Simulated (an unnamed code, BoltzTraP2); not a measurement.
**Strain and the band edges of MgO**

What does a small strain do to the gap and valleys of MgO? The cell was relaxed beforehand at this level; its volume lies 0.8 % over that of the starting entry.

Main program and level: unnamed code; DFT PBEsol, scalar-relativistic, plane waves, PAW.

### 1. Starting point

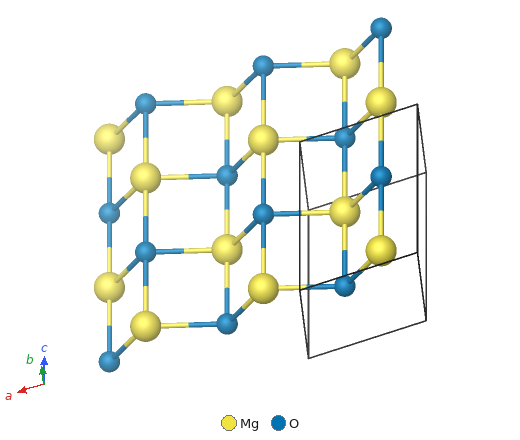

The starting structure, seen from a free direction (magnesium yellow, oxygen blue). 3×1×2 cells are drawn.

### 2. Tight relaxation

The runs that follow take small differences, which need a base closer to rest than an ordinary relaxation gives.

The input, input.yaml:

```yaml
crystal:
  lattice:
    - [3.4939500481, 0.0, 0.0]
    - [-1.7469750241, 3.0258495012, 0.0]
    - [0.0, 0.0, 4.1940264038]
  atoms:
    - { symbol: Mg, position: [0.6666666667, 0.3333333333, 0.75] }
    - { symbol: Mg, position: [0.3333333333, 0.6666666667, 0.25] }
    - { symbol: O, position: [0.6666666667, 0.3333333333, 0.25] }
    - { symbol: O, position: [0.3333333333, 0.6666666667, 0.75] }
kpoints:
  mp_grid: { grid: [9, 9, 6] }
hamiltonian:
  xc: pbesol
scf:
  occupations: { method: fixed }
output:
  forces: true
  stress: true
  eigenvalues: true
relax:
  adjacent_minimum: "off"
  f_tol: 0.001
  max_steps: 60
  cell: { stress_tol: 0.01 }
```

On the command line:

```console
dft run input.yaml --threads 2 --pin off --max-ram 5120MiB --backend cpu --events-out ev --progress --plain --runs-dir out
```

Numbers of over 12 decimals in the logs are rounded to 6 here.

The program printed:

```text
Engine: dft, aarch64-unknown-linux-gnu
Pseudopotentials: kind: paw
Pseudopotential: Mg, paw, valence charge 10, recommended cutoff 420 eV (normal), Mg.paw
Pseudopotential: O, paw, valence charge 6, recommended cutoff 420 eV (normal), O.paw
Functional definition: PBEsol
  exchange = pbesol_x
  correlation = pbesol_c
Crystal: 4 atoms, lattice volume = 44.340 Å³
[...]
cell:  # Å, volume = 44.3399 Å³
    - [3.493950, 2.886752788892614e-11, 0.0]
    - [-1.746975, 3.025850, 0.0]
    - [0.0, 0.0, 4.1940264038]
  atoms:
    - { symbol: Mg, position: [0.666667, 0.333333, 0.750000] }
    - { symbol: Mg, position: [0.333333, 0.666667, 0.25] }
    - { symbol: O, position: [0.666667, 0.333333, 0.25] }
    - { symbol: O, position: [0.333333, 0.666667, 0.750000] }
[key lines of the parts left out:]
SCF converged after 8 iterations
Free energy (F): -4951.482243 eV
Fermi energy:    6.000030 eV
P = ⅓ Tr σ = 0.0034 GPa (0.034 kbar)
```

It took 4.3 s on 2 threads of Arm Neoverse N1, shared host; peak memory 0.32 GiB; 8.3 s of CPU time.

Little changed from the start: no atom moved by 0.005 Å and no cell edge by 0.1 %.

Numbers from this step:

```yaml
free_energy: -4951.4822 eV
pressure: 0.003376 GPa
energy_per_atom: -1237.8706 eV
volume_per_atom: 11.08 Å³
vbm_k: 0, 0, 0
cbm_k: 0, 0, 0
gap_on_the_ground_state_mesh: 3.275 eV
direct_gap_on_the_ground_state_mesh: 3.275 eV
```

### 3. Curvature at the band edges

Central differences along 13 directions give the curvature at each extremum. Two step lengths are used, which the caption names.

input.yaml, the sections that differ from step 2:

```yaml
scf:
  occupations: { method: gaussian, width: 0.01 }
  n_extra_bands: 10
output:
  eigenvalues: true
  eigenstates:
    kpoints:
      - [0.0, 0.0, 0.0]
      - [0.004448635, -0.002224318, 0.0]
      - [0.0, 0.003852631, 0.0]
      - [0.0, 0.0, 0.00534]
      - [0.00314566, 0.001151392, 0.0]
      - [0.00314566, -0.004297052, 0.0]
      - [0.00314566, -0.00157283, 0.00377595]
      - [0.00314566, -0.00157283, -0.00377595]
      [... 151 more points cut here ...]
checkpoint:
  read: start.run
  write: ck
  compress: false
  write_wavefunctions: false
  write_every: 100000
# crystal, kpoints, hamiltonian: as in step 2
# relax: removed
```

The program printed:

```text
Warning: checkpoint.read: basis.xc_grid differs: saved 2, current 1 (points along each axis for each point of the dense box; where the key is left out runs that use forces, runs that use the stress, dielectric runs by a finite field, finite-displacement phonons, runs of phonons.displacement_patterns under a GGA or a meta-GGA, phonons by method: dfpt, dielectric runs by the response, runs on support functions, runs on [...]
[...]
--- Band table (eV; the first three rows and the last of 48) ---
  k-point 0: bands = [... 12 lower, 4.2727, 5.1980, 5.1980, 6.0002, 9.2747, 15.3161, 18.0235, 18.3882, ... 6 higher]
  k-point 1: bands = [... 12 lower, 4.3294, 5.1312, 5.1312, 5.4822, 9.8282, 14.8064, 18.2916, 18.2916, ... 6 higher]
  k-point 2: bands = [... 12 lower, 4.4896, 4.4945, 4.9525, 4.9525, 10.9797, 13.6579, 18.3127, 18.3127, ... 6 higher]
  k-point 47: bands = [... 12 lower, 3.5136, 3.5136, 5.6206, 5.6206, 13.9784, 13.9784, 16.6866, 16.6866, ... 6 higher]
[key lines of the parts left out:]
SCF converged after 2 iterations
Free energy (F): -4951.481941 eV
Fermi energy:    7.637425 eV
```

Wall time 6.3 s (2 threads); peak memory 0.31 GiB.

Numbers from this step:

```yaml
free_energy: -4951.4819 eV
energy_per_atom: -1237.8705 eV
gap: 3.275 eV
least_direct_gap_at_the_extrema: 3.275 eV
```

Principal masses from central differences at 0.008 and 0.03 1/Å; none where several bands meet, where no mass tensor could be fitted or where the gap at the point is too small for a parabola. Band extrema:

```
      band  point      k1      k2    k3  valleys in the zone  degeneracy  E - E_VBM (eV)  direct gap there (eV)  m1 (m_e)  m2 (m_e)  m3 (m_e)  DOS mass of one valley (m_e)  conductivity mass (m_e)  non-parabolicity (1/eV)
conduction      Γ       0       0     0                    1           1           3.275                  3.275     0.334     0.334     0.367                         0.345                    0.345                        -
   valence      Γ       0       0     0                    1           1               0                  3.275     0.388      2.04      2.04                          1.17                    0.843                        -
   valence      H  0.3333  0.3333  -0.5                    2           2         -0.3796                  8.358         -         -         -                             -                        -                        -
```

The refined gap is 3.275 eV, within a few meV of the value on the ground-state mesh.

### 4. Strained cell: uniform, +0.5 %

Uniform scaling of the cell gives the volume potentials and the stiffness against it.

The cell differs from the one that the last finished run ended in (a 3.494 → 3.511 Å, b 3.494 → 3.511 Å, c 4.194 → 4.215 Å).

The input, input.yaml:

```yaml
crystal:
  lattice:
    - [3.5114197983, 0.0, 0.0]
    - [-1.7557098992, 3.0409787487, 0.0]
    - [0.0, 0.0, 4.2149965358]
  atoms:
    - { symbol: Mg, position: [0.6666666667, 0.3333333333, 0.75] }
    - { symbol: Mg, position: [0.3333333333, 0.6666666667, 0.25] }
    - { symbol: O, position: [0.6666666667, 0.3333333333, 0.25] }
    - { symbol: O, position: [0.3333333333, 0.6666666667, 0.75] }
kpoints:
  mp_grid: { grid: [6, 6, 4] }
hamiltonian:
  xc: pbesol
scf:
  occupations: { method: gaussian, width: 0.01 }
  n_extra_bands: 7
output:
  forces: true
  stress: true
  eigenvalues: true
  eigenstates: { kpoints: [[0.0, 0.0, 0.0], [0.0, 0.0, 0.0]] }
  write_potential: true
  volumetric_format: npy
```

The program printed:

```text
[...]
Crystal: 4 atoms, lattice volume = 45.008 Å³
Basis set: ecut = 420 eV, 885 PW (Γ), exchange–correlation on 48×48×60 points (8 copies of the dense FFT grid, shifted against one another)
Bands: 23, of which v1, the nominal top of the filled ones, is band 16 counted from 1 (15 counted from 0)
Symmetry: 24 space group operations
[...]
k-points: 21 of 144
[...]
k-point 0: bands = [... 12 lower, 4.1422, 5.0586, 5.0586, 5.8415, 9.0423, 15.0385, 17.7457, 18.1300, ... 3 higher]
  k-point 1: bands = [... 12 lower, 4.2678, 4.8511, 4.9154, 4.9154, 10.1364, 14.0213, 18.0092, 18.0092, ... 3 higher]
  k-point 2: bands = [... 12 lower, 4.5826, 4.5826, 4.5826, 4.5826, 12.0711, 12.0711, 18.4846, 18.4846, ... 3 higher]
  k-point 20: bands = [... 12 lower, 3.3979, 3.3979, 5.4732, 5.4732, 13.7726, 13.7726, 16.3978, 16.3978, ... 3 higher]
[key lines of the parts left out:]
SCF converged after 6 iterations
Free energy (F): -4951.477880 eV
Fermi energy:    7.441900 eV
P = ⅓ Tr σ = -1.8903 GPa (-18.903 kbar)
```

The job ended after 1.5 s (2 threads; peak memory 0.31 GiB; 2.7 s of CPU time).

A gap read on the k-mesh alone can miss the band edges.

From the run's Fermi level; bands 1 to 16 are filled. Levels at the listed points:

```
k1  k2  k3  band 14 (eV)  band 15 (eV)  band 16 (eV)  band 17 (eV)  band 18 (eV)  band 19 (eV)
 0   0   0        -2.383        -2.383          -1.6           1.6         7.597          10.3
 0   0   0        -2.383        -2.383          -1.6           1.6         7.597          10.3
```

The pressure is -1.89 GPa.

### 5. Strained cell: uniform, -0.5 %

The opposite sign, so that central differences cancel the even orders.

The cell differs from the one that the last finished run ended in (a 3.511 → 3.476 Å, b 3.511 → 3.476 Å, c 4.215 → 4.173 Å).

input.yaml: that of step 4 with these lines changed.

```diff
@@ -2,5 +2,5 @@
   lattice:
-    - [3.5114197983, 0.0, 0.0]
-    - [-1.7557098992, 3.0409787487, 0.0]
-    - [0.0, 0.0, 4.2149965358]
+    - [3.4764802979, 0.0, 0.0]
+    - [-1.738240149, 3.0107202537, 0.0]
+    - [0.0, 0.0, 4.1730562718]
   atoms:
```

The program printed:

```text
[...]
Crystal: 4 atoms, lattice volume = 43.678 Å³
Basis set: ecut = 420 eV, 823 PW (Γ), exchange–correlation on 48×48×60 points (8 copies of the dense FFT grid, shifted against one another)
Bands: 23, of which v1, the nominal top of the filled ones, is band 16 counted from 1 (15 counted from 0)
Symmetry: 24 space group operations
[...]
k-points: 21 of 144
[...]
k-point 0: bands = [... 12 lower, 4.4054, 5.3408, 5.3408, 6.1620, 9.5120, 15.5988, 18.3050, 18.6512, ... 3 higher]
  k-point 1: bands = [... 12 lower, 4.5322, 5.1580, 5.1937, 5.1937, 10.6024, 14.5396, 18.5181, 18.5181, ... 3 higher]
  k-point 2: bands = [... 12 lower, 4.8533, 4.8533, 4.8533, 4.8533, 12.5522, 12.5522, 19.0044, 19.0044, ... 3 higher]
  k-point 20: bands = [... 12 lower, 3.6324, 3.6324, 5.7715, 5.7715, 14.1884, 14.1884, 16.9811, 16.9811, ... 3 higher]
[key lines of the parts left out:]
SCF converged after 6 iterations
Free energy (F): -4951.477981 eV
Fermi energy:    7.837008 eV
P = ⅓ Tr σ = 2.0248 GPa (20.248 kbar)
```

Run time: 1.4 s. Hardware: 2 threads; peak memory 0.31 GiB; 2.6 s of CPU time.

From the run's Fermi level; bands 1 to 16 are filled. Levels at the listed points:

```
k1  k2  k3  band 14 (eV)  band 15 (eV)  band 16 (eV)  band 17 (eV)  band 18 (eV)  band 19 (eV)
 0   0   0        -2.496        -2.496        -1.675         1.675         7.762         10.47
 0   0   0        -2.496        -2.496        -1.675         1.675         7.762         10.47
```

The pressure is 2.02 GPa.

The run ends at a pressure of 2.02 GPa.

### 6. Strained cell: along x, +0.5 %

A stretch along x gives the potentials and stresses for that axis.

The cell differs from the one that the last finished run ended in (a 3.476 → 3.511 Å, b 3.476 → 3.498 Å, c 4.173 → 4.194 Å).

input.yaml: that of step 5 with these lines changed.

```diff
@@ -2,5 +2,5 @@
   lattice:
-    - [3.4764802979, 0.0, 0.0]
-    - [-1.738240149, 3.0107202537, 0.0]
-    - [0.0, 0.0, 4.1730562718]
+    - [3.5114197983, 0.0, 0.0]
+    - [-1.7557098992, 3.0258495012, 0.0]
+    - [0.0, 0.0, 4.1940264038]
   atoms:
@@ -24 +24,5 @@
   volumetric_format: npy
+relax:
+  adjacent_minimum: "off"
+  f_tol: 0.002
+  max_steps: 30
```

The program printed:

```text
[...]
--- Relaxed structure (5 steps of the walk, 5 accepted, 0 SCFs on fresh bases) ---
  F+E_penalty+E_count = -4951.48133931 eV   max|allowed force component| = 5.934e-4 eV/Å
  atoms:
    - { symbol: Mg, position: [0.667024, 0.334048, 0.750000] }
    - { symbol: Mg, position: [0.332976, 0.665952, 0.25] }
    - { symbol: O, position: [0.667090, 0.334180, 0.25] }
    - { symbol: O, position: [0.332910, 0.665820, 0.750000] }
[key lines of the parts left out:]
SCF converged after 3 iterations
Free energy (F): -4951.481339 eV
Fermi energy:    7.569256 eV
P = ⅓ Tr σ = -0.6257 GPa (-6.257 kbar)
```

Wall time 8.8 s (2 threads); peak memory 0.31 GiB.

No atom moved by 0.005 Å in the relaxation.

From the run's Fermi level; bands 1 to 16 are filled. Levels at the listed points:

```
k1  k2  k3  band 14 (eV)  band 15 (eV)  band 16 (eV)  band 17 (eV)  band 18 (eV)  band 19 (eV)
 0   0   0         -2.42        -2.411        -1.627         1.627         7.661         10.38
 0   0   0         -2.42        -2.411        -1.627         1.627         7.661         10.38
```

### 7. Strained cell: along x, -0.5 %

The opposite sign, so that central differences cancel the even orders.

The cell differs from the one that the last finished run ended in (a 3.511 → 3.476 Å, b 3.498 → 3.490 Å, γ 120.1 → 119.9°).

input.yaml: that of step 6 with these lines changed.

```diff
@@ -2,4 +2,4 @@
   lattice:
-    - [3.5114197983, 0.0, 0.0]
-    - [-1.7557098992, 3.0258495012, 0.0]
+    - [3.4764802979, 0.0, 0.0]
+    - [-1.738240149, 3.0258495012, 0.0]
     - [0.0, 0.0, 4.1940264038]
```

The program printed:

```text
[...]
Crystal: 4 atoms, lattice volume = 44.118 Å³
Basis set: ecut = 420 eV, 829 PW (Γ), exchange–correlation on 48×48×60 points (8 copies of the dense FFT grid, shifted against one another)
Bands: 23, of which v1, the nominal top of the filled ones, is band 16 counted from 1 (15 counted from 0)
Symmetry: 8 space group operations
[...]
--- Relaxed structure (5 steps of the walk, 5 accepted, 0 SCFs on fresh bases) ---
  F+E_penalty+E_count = -4951.48137168 eV   max|allowed force component| = 6.689e-4 eV/Å
  atoms:
    - { symbol: Mg, position: [0.666305, 0.332611, 0.750000] }
    - { symbol: Mg, position: [0.333695, 0.667389, 0.25] }
    - { symbol: O, position: [0.666243, 0.332486, 0.25] }
    - { symbol: O, position: [0.333757, 0.667514, 0.750000] }
[key lines of the parts left out:]
SCF converged after 3 iterations
Free energy (F): -4951.481372 eV
Fermi energy:    7.706398 eV
P = ⅓ Tr σ = 0.6480 GPa (6.480 kbar)
```

It took 8.5 s on 2 threads; peak memory 0.31 GiB; 16 s of CPU time.

Hardly anything moved in the relaxation; the energy changed by under 0.2 meV an atom.

From the run's Fermi level; bands 1 to 16 are filled. Levels at the listed points:

```
k1  k2  k3  band 14 (eV)  band 15 (eV)  band 16 (eV)  band 17 (eV)  band 18 (eV)  band 19 (eV)
 0   0   0        -2.468        -2.458        -1.648         1.648         7.695         10.39
 0   0   0        -2.468        -2.458        -1.648         1.648         7.695         10.39
```

### 8. Strained cell: along z, +0.5 %

A stretch along z gives the potentials and stresses for that axis.

The cell differs from the one that the last finished run ended in (a 3.476 → 3.494 Å, c 4.194 → 4.215 Å; other edges change by under 0.2 %).

input.yaml, the sections that differ from step 7:

```yaml
crystal:
  lattice:
    - [3.4939500481, 0.0, 0.0]
    - [-1.7469750241, 3.0258495012, 0.0]
    - [0.0, 0.0, 4.2149965358]
  atoms:
    - { symbol: Mg, position: [0.6666666667, 0.3333333333, 0.75] }
    - { symbol: Mg, position: [0.3333333333, 0.6666666667, 0.25] }
    - { symbol: O, position: [0.6666666667, 0.3333333333, 0.25] }
    - { symbol: O, position: [0.3333333333, 0.6666666667, 0.75] }
# kpoints, hamiltonian, scf, output: as in step 7
# relax: removed
```

The program printed:

```text
[...]
Crystal: 4 atoms, lattice volume = 44.562 Å³
Basis set: ecut = 420 eV, 861 PW (Γ), exchange–correlation on 48×48×60 points (8 copies of the dense FFT grid, shifted against one another)
Bands: 23, of which v1, the nominal top of the filled ones, is band 16 counted from 1 (15 counted from 0)
Symmetry: 24 space group operations
[...]
k-points: 21 of 144
[...]
k-point 0: bands = [... 12 lower, 4.2386, 5.1474, 5.1474, 5.9553, 9.1992, 15.2080, 17.8880, 18.3366, ... 3 higher]
  k-point 1: bands = [... 12 lower, 4.3623, 4.9599, 5.0052, 5.0052, 10.2922, 14.1810, 18.2146, 18.2146, ... 3 higher]
  k-point 2: bands = [... 12 lower, 4.6745, 4.6745, 4.6745, 4.6745, 12.2275, 12.2275, 18.6914, 18.6914, ... 3 higher]
  k-point 20: bands = [... 12 lower, 3.4710, 3.4710, 5.5681, 5.5681, 13.9121, 13.9121, 16.5779, 16.5779, ... 3 higher]
[key lines of the parts left out:]
SCF converged after 6 iterations
Free energy (F): -4951.481080 eV
Fermi energy:    7.577258 eV
P = ⅓ Tr σ = -0.6623 GPa (-6.623 kbar)
```

It took 1.5 s on 2 threads; peak memory 0.31 GiB; 2.8 s of CPU time.

[end of part 1 of 2]

[Launcher and loader lines and one remark on files are left out of these logs.]

[Logs are printed without paths, hosts, clocks, repeated set-up lines and the standing remarks that a program may print on its own settings, such as how far it seeks lower states.]

[Hosts, paths, dates, database ids (printed as entryN), source tags and the programs' standing remarks are cut or masked in the printed files.]
